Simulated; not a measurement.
Two G0W0 runs on ZnIn2S4 (Fd-3m).

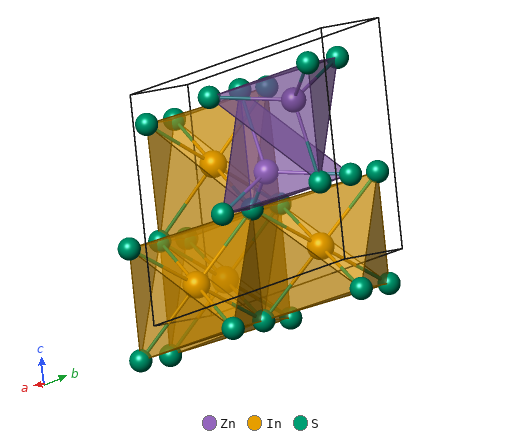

The structure (zinc purple, indium orange, sulfur teal). Some periodic images of atoms are drawn too.

```xyz
14
Lattice="0.0000 5.2950 5.2950 5.2950 0.0000 5.2950 5.2950 5.2950 0.0000" Properties=species:S:1:pos:R:3 pbc="T T T"
Zn    5.2950    5.2950    5.2950
Zn    7.9425    7.9425    7.9425
In    1.3237    1.3237    1.3237
In    1.3237    3.9713    3.9713
In    3.9713    3.9713    1.3237
In    3.9713    1.3237    3.9713
S     3.9293    3.9293    3.9293
S     9.3082    6.5768    6.5768
S     6.6607    6.6607    3.9293
S     6.5768    9.3082    6.5768
S     3.9293    6.6607    6.6607
S     9.3082    9.3082    9.3082
S     6.6607    3.9293    6.6607
S     6.5768    6.5768    9.3082
```

Geometry: measured cell, ions relaxed with LDA. The runs that relaxed it are not among those shown. PAW set soft_2, made with PBE.

The first (start LDA, 2×2×2 mesh, 999 empty bands, screening to 130 eV; 1 × NVIDIA H100 80GB HBM3 (shared by 6 runs) with 3 threads of AMD EPYC 7R13 (Zen 3), shared host) gave, on its mesh: starting gap 1.12 eV, G0W0 gap 2.13 eV, RPA ε∞ (mean) 13.05, 17 s.

The second gave: starting gap 1.12 eV, G0W0 gap 2.16 eV, RPA ε∞ (mean) 13.29, 12 s.

What was changed in the input? Choose among start, files, mesh, bands and cutoff, frequency model or another key.

Changed: empty bands from 999 to 164 and screening cutoff (eV) from 130.0 to 39. The starting gap stayed, which rules out the functional and points to the GW step. Other changes could give like numbers; this is the one that was made.

Limits: not at the basis limit; no spin-orbit coupling; coarse k mesh.

[Paths, hosts, dates, memory and timing lines, banners, echoed tables and standing remarks are left out of the program output.]

[Logs are printed without paths, hosts, clocks, repeated set-up lines and the standing remarks that a program may print on its own settings, such as how far it seeks lower states.]

[Runs of the session that timed out or met a known fault of the program may be left out.]

[Cells called generated may have been cut or substituted from an entry of the Crystallography Open Database or the Materials Project.]

[Hosts, paths, dates, database ids (printed as entryN), source tags and the programs' standing remarks are cut or masked in the printed files.]
